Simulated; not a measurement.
## BSiNH$_{5}$SBr: molecular dynamics

- system: BSiNH$_{5}$SBr
- method: RKS PBE/6-31G*

The geometry comes from this level: PBE0-D4/def2-TZVP. Figures and captions count atoms from 1; the log counts them from 0 in places.

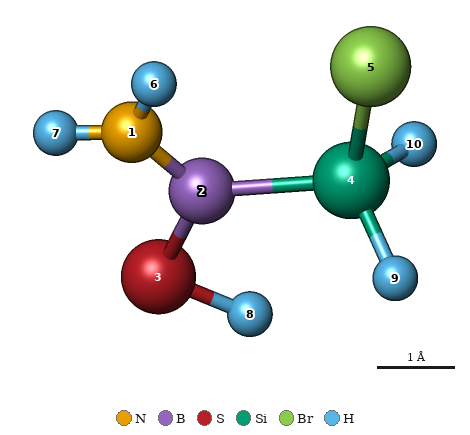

*The input geometry (ball-and-stick view, seen at a tilt; atoms are numbered from 1 in the order of the input).*

Input file
```yaml
crystal:
  periodic: [false, false, false]
  atoms:
    - {symbol: N, position_ang: [-1.615483, -0.533989, 0.113035]}
    - {symbol: B, position_ang: [-0.240292, -0.550812, 0.301562]}
    - {symbol: S, position_ang: [0.527190, -1.910172, 1.231471]}
    - {symbol: Si, position_ang: [0.885620, 0.930879, -0.457376]}
    - {symbol: Br, position_ang: [-0.455464, 2.382519, -1.521511]}
    - {symbol: H, position_ang: [-2.064883, 0.208411, -0.398882]}
    - {symbol: H, position_ang: [-2.248366, -1.236327, 0.459961]}
    - {symbol: H, position_ang: [1.799366, -1.494774, 1.142206]}
    - {symbol: H, position_ang: [1.614445, 1.699460, 0.584959]}
    - {symbol: H, position_ang: [1.880867, 0.453607, -1.452424]}
basis:
  gaussian: {orbitals: "6-31G*"}
hamiltonian: {xc: {name: PBE}}
md: {timestep: 1 fs, n_steps: 20, ensemble: nvt_nose_hoover, temperature: 1500, initial_velocities: maxwell_boltzmann, seed: 640}
```

Launched with:
```bash
dft run in.yaml --threads 4 --pin off --events-out ev --progress --plain --max-ram 10444MiB
```

Output
```
Functional definition: PBE
  name "PBE"
  cite "Perdew, Burke & Ernzerhof, Phys. Rev. Lett. 77, 3865 (1996) doi:10.1103/PhysRevLett.77.3865"
  parent pbe
  parameter kappa = 0.804
  parameter beta = 0.06672455060314922
  exchange = pbe_x(kappa = kappa, mu = beta*pi^2/3)
  correlation = pbe_c(beta = beta)
1315 factors; their error is unknown
mean field evaluation 1: about -90971.8323 eV, gradient 5.7e1 eV
mean field evaluation 2: about -90948.3575 eV, gradient 1.1e2 eV
mean field evaluation 4: about -90978.5753 eV, gradient 7.4e0 eV
mean field evaluation 8: about -90978.7432 eV, gradient 2.0e-1 eV
mean field evaluation 16: about -90978.6658 eV, gradient 2.2e-4 eV
mean field -90978.66584197 eV, -3343.4043021377 hartree, gradient 3.7e-5 eV, S^2 0.000000; 0 other end points of the search recorded, 0 dependent functions left out
the calculation of the forces begins
reference -90978.66587912 eV, -3343.4043035031 hartree; 41, 41 occupied and 72, 72 virtual orbitals, 1315 factors
md step     0: t =     0.00 fs  T =  1500.0 K  F+E_penalty+E_count = -90978.66584197 eV  E_kin = 1.551120 eV  conserved = -90977.11472198 eV  (29 SCF iters)
these checks for a lower state are left out or cut short: starts, cluster_reference, orbital_swaps, neighbouring_geometries, increment
1315 factors; their error is unknown
mean field -90978.42258763 eV, -3343.3953627056 hartree, gradient 2.1e-5 eV, S^2 0.000000; 0 other end points of the search recorded, 0 dependent functions left out
[... from here on the field's lines of each further geometry are left out, up to the last ...]
md step     1: t =     1.00 fs  T =  1286.5 K  F+E_penalty+E_count = -90978.42258763 eV  E_kin = 1.330298 eV  conserved = -90977.09229407 eV  (28 SCF iters)
md step     2: t =     2.00 fs  T =  1075.0 K  F+E_penalty+E_count = -90978.17982148 eV  E_kin = 1.111651 eV  conserved = -90977.06821362 eV  (30 SCF iters)
md step     3: t =     3.00 fs  T =  1075.9 K  F+E_penalty+E_count = -90978.21678303 eV  E_kin = 1.112532 eV  conserved = -90977.10438833 eV  (29 SCF iters)
md step     4: t =     4.00 fs  T =   969.0 K  F+E_penalty+E_count = -90978.10061550 eV  E_kin = 1.002031 eV  conserved = -90977.09887257 eV  (29 SCF iters)
md step     5: t =     5.00 fs  T =   720.6 K  F+E_penalty+E_count = -90977.82704047 eV  E_kin = 0.745156 eV  conserved = -90977.08235931 eV  (31 SCF iters)
md step     6: t =     6.00 fs  T =   528.2 K  F+E_penalty+E_count = -90977.62166783 eV  E_kin = 0.546222 eV  conserved = -90977.07612401 eV  (30 SCF iters)
md step     7: t =     7.00 fs  T =   494.0 K  F+E_penalty+E_count = -90977.58733908 eV  E_kin = 0.510870 eV  conserved = -90977.07738305 eV  (31 SCF iters)
md step     8: t =     8.00 fs  T =   602.6 K  F+E_penalty+E_count = -90977.70607649 eV  E_kin = 0.623107 eV  conserved = -90977.08421324 eV  (30 SCF iters)
md step     9: t =     9.00 fs  T =   743.1 K  F+E_penalty+E_count = -90977.86536139 eV  E_kin = 0.768381 eV  conserved = -90977.09871244 eV  (31 SCF iters)
md step    10: t =    10.00 fs  T =   719.9 K  F+E_penalty+E_count = -90977.85304732 eV  E_kin = 0.744430 eV  conserved = -90977.11095715 eV  (30 SCF iters)
md step    11: t =    11.00 fs  T =   486.1 K  F+E_penalty+E_count = -90977.57668328 eV  E_kin = 0.502669 eV  conserved = -90977.07691889 eV  (30 SCF iters)
md step    12: t =    12.00 fs  T =   452.8 K  F+E_penalty+E_count = -90977.53332990 eV  E_kin = 0.468224 eV  conserved = -90977.06851684 eV  (30 SCF iters)
md step    13: t =    13.00 fs  T =   694.3 K  F+E_penalty+E_count = -90977.82106032 eV  E_kin = 0.717964 eV  conserved = -90977.10721147 eV  (30 SCF iters)
md step    14: t =    14.00 fs  T =   793.8 K  F+E_penalty+E_count = -90977.91523896 eV  E_kin = 0.820854 eV  conserved = -90977.09949557 eV  (30 SCF iters)
md step    15: t =    15.00 fs  T =   725.7 K  F+E_penalty+E_count = -90977.83006031 eV  E_kin = 0.750454 eV  conserved = -90977.08580874 eV  (30 SCF iters)
md step    16: t =    16.00 fs  T =   661.2 K  F+E_penalty+E_count = -90977.75612555 eV  E_kin = 0.683682 eV  conserved = -90977.07971746 eV  (31 SCF iters)
md step    17: t =    17.00 fs  T =   699.0 K  F+E_penalty+E_count = -90977.79296210 eV  E_kin = 0.722774 eV  conserved = -90977.07859427 eV  (30 SCF iters)
md step    18: t =    18.00 fs  T =   853.2 K  F+E_penalty+E_count = -90977.95592896 eV  E_kin = 0.882233 eV  conserved = -90977.08348131 eV  (30 SCF iters)
md step    19: t =    19.00 fs  T =  1038.1 K  F+E_penalty+E_count = -90978.16030349 eV  E_kin = 1.073519 eV  conserved = -90977.09833690 eV  (29 SCF iters)
the calculation of the forces begins
reference -90978.19322226 eV, -3343.3869336839 hartree; 41, 41 occupied and 72, 72 virtual orbitals, 1315 factors
1315 factors; their error is unknown
mean field evaluation 192: about -90978.1931 eV, gradient 2.4e-1 eV
mean field -90978.19318585 eV, -3343.3869323459 hartree, gradient 1.4e-5 eV, S^2 0.000000; 1 other end points of the search recorded, 0 dependent functions left out
the calculation of the forces begins
reference -90978.19322226 eV, -3343.3869336839 hartree; 41, 41 occupied and 72, 72 virtual orbitals, 1315 factors
md step    20: t =    20.00 fs  T =  1061.3 K  F+E_penalty+E_count = -90978.19318585 eV  E_kin = 1.097469 eV  conserved = -90977.10930231 eV  (29 SCF iters)
```

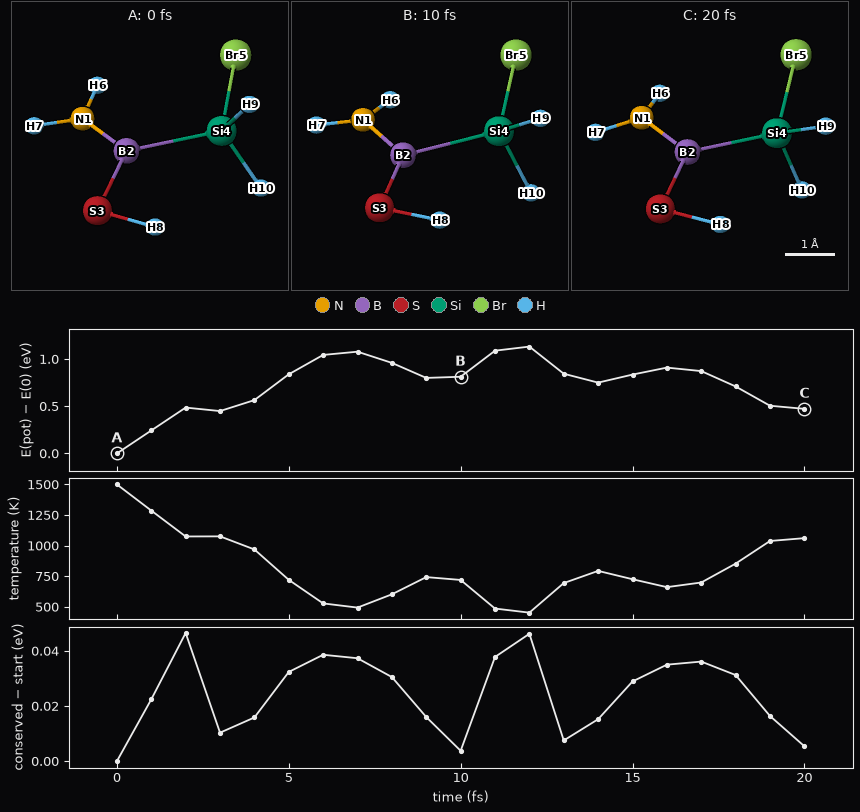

*Frames of the molecular dynamics (ball-and-stick, seen at a tilt) above the curves, on which the letters mark them.*

The trajectory kept here has 21 frames over 20 fs. The temperature starts at 1500 K, ranges from 453 to 1500 K and averages 744 K over the second half. The potential energy ends 0.473 eV above its first value. The conserved quantity stays within 0.047 eV. After an unweighted best fit of the last frame on the first, the root-mean-square displacement is 0.25 Å, and H10 has moved furthest (0.43 Å).

```
Total energy: -90978.19322226 eV, -3343.3869336839 hartree
Atom 0 at    -1.670692    -0.539399     0.039224 Å, force     2.227240    -1.505149     1.030418 eV/Å
Atom 1 at    -0.227786    -0.558516     0.256096 Å, force    -2.900279    -0.902195     1.081587 eV/Å
Atom 2 at     0.571841    -1.843418     1.261151 Å, force     0.215801    -0.252752     0.035876 eV/Å
Atom 3 at     0.820814     0.846731    -0.456869 Å, force     1.973162     1.925615    -0.431199 eV/Å
Atom 4 at    -0.443414     2.393610    -1.501867 Å, force    -0.201677     0.339408     0.057939 eV/Å
Atom 5 at    -2.016472     0.091200    -0.627886 Å, force    -0.692807     1.486307    -1.197610 eV/Å
Atom 6 at    -2.295363    -1.343832     0.117880 Å, force     0.206082    -0.109512     0.295620 eV/Å
Atom 7 at     1.854115    -1.374936     1.150656 Å, force    -0.217749    -0.094168     0.064266 eV/Å
Atom 8 at     2.036239     1.547776     0.299058 Å, force    -1.178876    -0.563256    -0.341087 eV/Å
Atom 9 at     1.466258     0.210213    -1.605971 Å, force     0.569103    -0.324299    -0.595809 eV/Å
Dipole moment:    -0.136066    -0.316034     0.048053 e Å
```

Trajectory as extended XYZ (Å, eV, eV/Å), 10 of the 21 frames kept, from step=0 to step=20
```
10
Properties=species:S:1:pos:R:3:forces:R:3 step=0 time_fs=0.0 energy=-90978.66584 temperature=1500.0
N    -1.6155   -0.5340    0.1130    0.0721   0.0003   0.0093
B    -0.2403   -0.5508    0.3016    0.3465   0.1414  -0.0414
S     0.5272   -1.9102    1.2315   -0.2416  -0.4509   0.2444
Si    0.8856    0.9309   -0.4574   -0.0773  -0.1767   0.0962
Br   -0.4555    2.3825   -1.5215   -0.2433   0.3063  -0.2182
H    -2.0649    0.2084   -0.3989   -0.2788   0.4102  -0.2868
H    -2.2484   -1.2363    0.4600   -0.3945  -0.3965   0.1910
H     1.7994   -1.4948    1.1422    0.4346   0.1048  -0.0079
H     1.6144    1.6995    0.5850    0.1683   0.1367   0.1790
H     1.8809    0.4536   -1.4524    0.2140  -0.0755  -0.1656
10
Properties=species:S:1:pos:R:3:forces:R:3 step=2 time_fs=2.0 energy=-90978.17982 temperature=1075.0
N    -1.5912   -0.5376    0.1179   -0.0891  -4.0411   2.8066
B    -0.2639   -0.5841    0.3050    2.6348   0.7457   0.1439
S     0.5225   -1.8923    1.2263    0.8423  -0.7597   0.5538
Si    0.8754    0.9246   -0.4577    0.0534   0.2947   1.2570
Br   -0.4535    2.3828   -1.5193   -0.2925   0.3566  -0.2127
H    -1.8957    0.1422   -0.4161   -2.7002   4.5695  -3.5660
H    -2.2619   -1.2340    0.4078   -0.3729  -0.2327   0.0896
H     1.8110   -1.4377    1.1115   -0.2590  -0.1776   0.0856
H     1.7180    1.7231    0.5823   -0.4952  -0.4622  -0.5188
H     1.8026    0.4268   -1.4578    0.6783  -0.2932  -0.6388
10
Properties=species:S:1:pos:R:3:forces:R:3 step=4 time_fs=4.0 energy=-90978.10062 temperature=969.0
N    -1.5683   -0.5499    0.1286   -4.8318   1.1388  -1.8161
B    -0.2783   -0.6148    0.3090    4.5190   1.3573   0.1969
S     0.5189   -1.8754    1.2217    1.7150  -1.2441   0.9596
Si    0.8653    0.9186   -0.4563    0.5471   0.2633   1.4762
Br   -0.4517    2.3833   -1.5172   -0.3663   0.3728  -0.1973
H    -1.8148    0.2159   -0.5416   -0.7343  -0.7886   0.7264
H    -2.2889   -1.2400    0.3589    0.0189   0.2490  -0.1259
H     1.8137   -1.3873    1.0840   -0.6211  -0.3779   0.1718
H     1.8032    1.7299    0.5608   -0.8848  -0.7228  -0.7959
H     1.7489    0.3895   -1.4863    0.6383  -0.2478  -0.5957
10
Properties=species:S:1:pos:R:3:forces:R:3 step=7 time_fs=7.0 energy=-90977.58734 temperature=494.0
N    -1.5590   -0.5620    0.1344   -5.4409   3.1548  -3.9714
B    -0.2701   -0.6509    0.3157    3.6043   2.4589  -0.4538
S     0.5174   -1.8531    1.2173    2.1076  -2.4180   1.7686
Si    0.8519    0.9101   -0.4509    1.3152  -0.4704   0.3072
Br   -0.4493    2.3844   -1.5141   -0.4305   0.3551  -0.1447
H    -1.7484    0.2653   -0.6689   -0.3820  -2.6343   2.6539
H    -2.3253   -1.2304    0.2770    0.2162   0.2408  -0.0632
H     1.7771   -1.3383    1.0554   -0.1361  -0.3283   0.2109
H     1.8678    1.6897    0.4736   -0.8394  -0.5459  -0.5286
H     1.7077    0.3199   -1.5638   -0.0144   0.1874   0.2211
10
Properties=species:S:1:pos:R:3:forces:R:3 step=9 time_fs=9.0 energy=-90977.86536 temperature=743.1
N    -1.5716   -0.5598    0.1252   -2.7085   2.0537  -2.6273
B    -0.2479   -0.6645    0.3185    0.9552   3.1374  -1.1145
S     0.5195   -1.8416    1.2169    1.8714  -3.2875   2.3262
Si    0.8450    0.9037   -0.4465    1.0835  -1.0527  -0.8688
Br   -0.4480    2.3853   -1.5122   -0.3818   0.3764  -0.0978
H    -1.7231    0.1790   -0.6349   -0.7382  -1.0999   1.3207
H    -2.3402   -1.2122    0.2187   -0.1070  -0.3117   0.1659
H     1.7431   -1.3217    1.0463    0.6112  -0.1234   0.1798
H     1.8707    1.6359    0.3887   -0.2853  -0.0719   0.0825
H     1.6836    0.2797   -1.6101   -0.3005   0.3795   0.6333
10
Properties=species:S:1:pos:R:3:forces:R:3 step=11 time_fs=11.0 energy=-90977.57668 temperature=486.1
N    -1.5915   -0.5529    0.1097    0.4734  -3.0956   2.9446
B    -0.2223   -0.6671    0.3174   -1.5999   3.4819  -1.5916
S     0.5239   -1.8341    1.2192    1.7467  -3.7003   2.6097
Si    0.8396    0.8960   -0.4433    0.2713  -1.5343  -1.9360
Br   -0.4468    2.3865   -1.5103   -0.3267   0.3745  -0.0394
H    -1.7278    0.0621   -0.5628   -1.6866   4.1857  -4.1352
H    -2.3582   -1.2052    0.1668   -0.1023  -0.6353   0.3897
H     1.7316   -1.3102    1.0441    0.9737  -0.0430   0.1811
H     1.8636    1.5797    0.3074    0.5990   0.5669   0.8511
H     1.6485    0.2537   -1.6329   -0.3486   0.3995   0.7262
10
Properties=species:S:1:pos:R:3:forces:R:3 step=13 time_fs=13.0 energy=-90977.82106 temperature=694.3
N    -1.6108   -0.5527    0.1004    0.7534  -0.9793   0.5142
B    -0.2021   -0.6573    0.3107   -3.1580   3.2299  -1.6581
S     0.5304   -1.8309    1.2247    2.0216  -3.3132   2.4007
Si    0.8345    0.8861   -0.4427   -0.1566  -1.4027  -2.1880
Br   -0.4458    2.3878   -1.5085   -0.3035   0.3532   0.0046
H    -1.7917    0.0799   -0.6223   -0.8302   1.7252  -1.4238
H    -2.3792   -1.2214    0.1294    0.3237  -0.4696   0.4658
H     1.7552   -1.3010    1.0491    0.5351  -0.2341   0.2604
H     1.8782    1.5443    0.2575    0.9958   0.8301   1.1449
H     1.6006    0.2425   -1.6287   -0.1814   0.2604   0.4792
10
Properties=species:S:1:pos:R:3:forces:R:3 step=16 time_fs=16.0 energy=-90977.75613 temperature=661.2
N    -1.6367   -0.5551    0.0863   -0.1321   2.2931  -3.3553
B    -0.1933   -0.6223    0.2902   -3.8209   1.6052  -0.7341
S     0.5448   -1.8333    1.2380    2.0585  -1.7963   1.3713
Si    0.8269    0.8683   -0.4469    0.7628   0.3270  -0.9353
Br   -0.4446    2.3900   -1.5057   -0.2870   0.3304   0.0380
H    -1.9299    0.1909   -0.7691    0.8560  -2.2260   2.9587
H    -2.3823   -1.2736    0.1050    0.7877   0.0600   0.3353
H     1.8195   -1.3069    1.0760   -0.4372  -0.5033   0.3202
H     1.9600    1.5433    0.2567   -0.1623   0.0995   0.3822
H     1.5204    0.2406   -1.5955    0.3745  -0.1898  -0.3810
10
Properties=species:S:1:pos:R:3:forces:R:3 step=18 time_fs=18.0 energy=-90977.95593 temperature=853.2
N    -1.6543   -0.5496    0.0663    0.3186   1.8961  -2.7241
B    -0.2042   -0.5908    0.2727   -3.5528   0.2083   0.2451
S     0.5575   -1.8378    1.2492    1.3809  -0.8391   0.6125
Si    0.8229    0.8565   -0.4517    1.4550   1.4671  -0.2734
Br   -0.4439    2.3917   -1.5038   -0.2518   0.3321   0.0513
H    -1.9891    0.1738   -0.7424    0.9271  -1.8890   2.4833
H    -2.3495   -1.3091    0.1058    0.5613   0.0272   0.2941
H     1.8474   -1.3334    1.1090   -0.5850  -0.4072   0.2313
H     2.0149    1.5524    0.2797   -0.9115  -0.3761  -0.1158
H     1.4812    0.2330   -1.5862    0.6581  -0.4195  -0.8044
10
Properties=species:S:1:pos:R:3:forces:R:3 step=20 time_fs=20.0 energy=-90978.19319 temperature=1061.3
N    -1.6707   -0.5394    0.0392    2.2272  -1.5051   1.0304
B    -0.2278   -0.5585    0.2561   -2.9003  -0.9022   1.0816
S     0.5718   -1.8434    1.2612    0.2158  -0.2528   0.0359
Si    0.8208    0.8467   -0.4569    1.9732   1.9256  -0.4312
Br   -0.4434    2.3936   -1.5019   -0.2017   0.3394   0.0579
H    -2.0165    0.0912   -0.6279   -0.6928   1.4863  -1.1976
H    -2.2954   -1.3438    0.1179    0.2061  -0.1095   0.2956
H     1.8541   -1.3749    1.1507   -0.2177  -0.0942   0.0643
H     2.0362    1.5478    0.2991   -1.1789  -0.5633  -0.3411
H     1.4663    0.2102   -1.6060    0.5691  -0.3243  -0.5958
```

Summary

- outcome: finished
- mean temperature over the second half: 744 K
- trajectory: 20 steps, 20 fs
- ensemble: nvt_nose_hoover
- temperature in the input: 1500 K
- time step: 1 fs
- potential energy (last step): −90978.1932 eV
- SCF solution under orbital rotations (last step): stable
- largest force (length of the vector) (last step): 3.224 eV/Å
- dipole moment (last step): 1.67 D
- hardware: 4 threads of Arm Neoverse V2, 23 GiB of memory available, shared host
- wall time: 27 s (CPU time 1.7 min)
- peak memory: 0.48 GiB

So short a trajectory is not equilibrated. The temperature stays far from the 1500 K of the thermostat over the second half: the run isn't equilibrated.
